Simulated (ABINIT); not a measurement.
HCl (Imm2), treated twice.

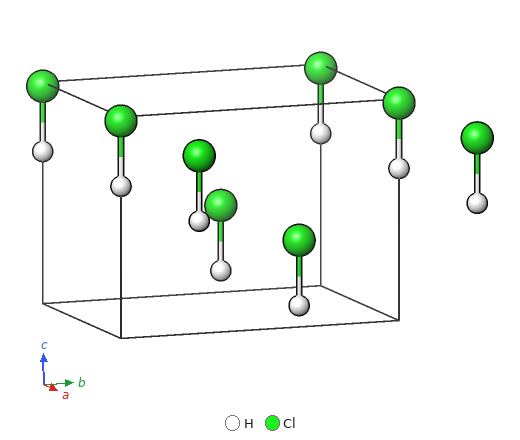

The structure (hydrogen white, chlorine green). 2×1×1 conventional cells are drawn. Some periodic images of atoms are drawn too.

```
H Cl
1.0
    -2.12537    2.87418    2.17190
     2.12537   -2.87418    2.17190
     2.12537    2.87418   -2.17190
H Cl
1 1
Direct
  0.68652 0.68652 0.00000
  0.98148 0.98148 0.00000
```

The cell and positions are those that the Materials Project relaxed with its own functionals (PBE, PBE+U or r2SCAN), kept fixed.

The first (ABINIT, G0W0 on LDA, norm-conserving files, 4×4×4 mesh, 44 bands, screening to 108.8 eV, Godby-Needs plasmon pole) moved the gap on the mesh from 4.80 eV to 9.03 eV.

What gap does the second give (ABINIT, QSGW on LDA, norm-conserving files, 4×4×4 mesh, 44 bands, screening to 108.8 eV, Godby-Needs plasmon pole, carried to self-consistency)?

10.46 eV, that is +1.42 eV from the first. Updating levels and orbitals weakens the screening, and without vertex terms the gap overshoots.

The 4×4×4 mesh is coarse for this cell, which bears on the long-range parts of exchange and screening.

In the updated screening the q = 0 part is built from Kohn-Sham bands under a rigid shift, the other q from the quasiparticle levels.

Measured cost of this study's runs, whether or not they are used above (ABINIT, LDA, HCl, 2 atoms, cutoff 31 Ha), all on 8 MPI ranks of Arm Neoverse N1, shared host:

| run | k-mesh | bands | screening cutoff | frequencies | runs | wall time |
| --- | --- | --- | --- | --- | --- | --- |
| SCF | 6×6×6 | – | – | – | 1 | 12 s |
| states at fixed density | 4×4×4 | 48 | – | – | 1 | 20 s |
| screening | 4×4×4 | 44 | 4 Ha | plasmon pole | 1 | 2 min |
| G0W0 self-energy | 4×4×4 | 44 | 4 Ha | plasmon pole | 1 | 6.7 s |
| QSGW self-energy, one cycle | 4×4×4 | 44 | 4 Ha | plasmon pole | 7 | 7.9 to 13 min each |
| screening, one cycle | 4×4×4 | 44 | 4 Ha | plasmon pole | 12 | 4.5 s to 3.1 min each |

Each time is that of one step. Some steps read the files of earlier runs, which need not all be listed here.

[Paths, hosts, dates, memory and timing lines, banners, echoed tables and standing remarks are left out of the program output.]

[Logs are printed without paths, hosts, clocks, repeated set-up lines and the standing remarks that a program may print on its own settings, such as how far it seeks lower states.]

[Runs of the session that timed out or met a known fault of the program may be left out.]

[Hosts, paths, dates, database ids (printed as entryN), source tags and the programs' standing remarks are cut or masked in the printed files.]

[G0W0 gaps are taken among the corrected bands and points alone; a level outside them can change the order at an edge.]

[Where the unnamed code stands beside ABINIT at settings called matched, ABINIT's density can come from a denser mesh and the files from another edition; pairs whose starting gaps differed by over 0.03 eV were left out, so agreement reads better than it is.]
